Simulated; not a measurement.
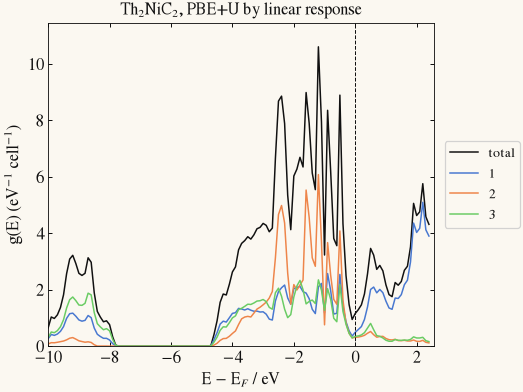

Density of states. Energies are counted from the Fermi level. The partial curves are projected on Löwdin-orthogonalised atomic shells.

Structure: Th2NiC2, space group I4/mmm (No. 139), 5 atoms in the cell, Th2NiC2 type; a = 6.70 Å, b = 6.70 Å, c = 6.70 Å, α = 147.32°, β = 147.32°, γ = 46.89°.

Computed with an electronic-structure code: DFT PBE+U by linear response, scalar-relativistic, plane waves, PAW, spin-polarised, 10×10×10 k mesh, 420 eV cutoff, Gaussian smearing of 0.05 eV.

The numbered curves are projections. Which is which? The candidates: C, Ni, Th.

1 is Th; 2 is Ni; 3 is C.

Metal or insulator, and how many states lie at the Fermi level?

It is a metal. The density of states at the Fermi level isn't well fixed here: it changes fast, and within 0.3 eV it runs from 0.94 to 2.5 per eV and cell.

Some starting moments didn't survive the run. Spin-orbit coupling is left out, which matters for Th.

Timing: the run behind this (5 atoms in its input) took 2.9 min of wall time on 8 threads of Arm Neoverse V1, with a peak memory of 3.5 GiB. The host was shared, so the time is rough. The program was a development build.
